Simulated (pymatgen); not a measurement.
# X-ray and neutron powder patterns of SrMnO₃

SrMnO₃ (space group P6₃/mmc, No. 194), with a = 5.443 Å and c = 9.070 Å. Both patterns were computed from this one structure by kinematic theory, for Ag Kα radiation (0.5609 Å) and neutrons of 1.594 Å (nuclear scattering alone). The axis d doesn’t depend on the wavelength, so lines of the same planes stand at the same place.

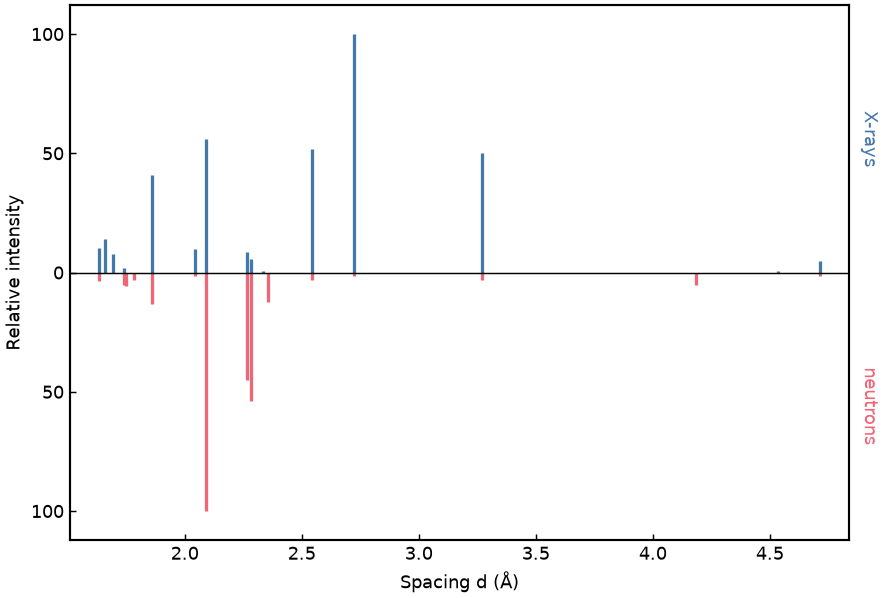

In the range that both cover, (110) (d = 2.722 Å) is the strongest line with X-rays and (202) (d = 2.091 Å) with neutrons. (201) goes from 6 % with X-rays to 54 % with neutrons. (110) goes from 100 % with X-rays to 1 % with neutrons. X-rays scatter from electrons, so Sr with 38 of them outweighs O with 8, and the atoms' scattering falls off towards small d. Neutrons scatter from nuclei, without such a fall-off, and with scattering lengths that have nothing to do with the number of electrons: 7.0 fm for Sr, −3.7 fm for Mn and 5.8 fm for O. The negative sign of Mn means a phase opposite to that of the other nuclei. The X-ray pattern was computed with the atoms at rest, the neutron pattern with B factors of 0.8 to 1.1 Å². Both patterns are scaled to their strongest line in the range shown; lines under about 0.5 % are missing.

What the underlying runs cost (pymatgen, SrMnO3), all on 1 thread of Arm Neoverse V2, shared host:

| run | wall time |
| --- | --- |
| X-ray powder pattern | 1.2 s |
| neutron powder pattern | 1.2 s |
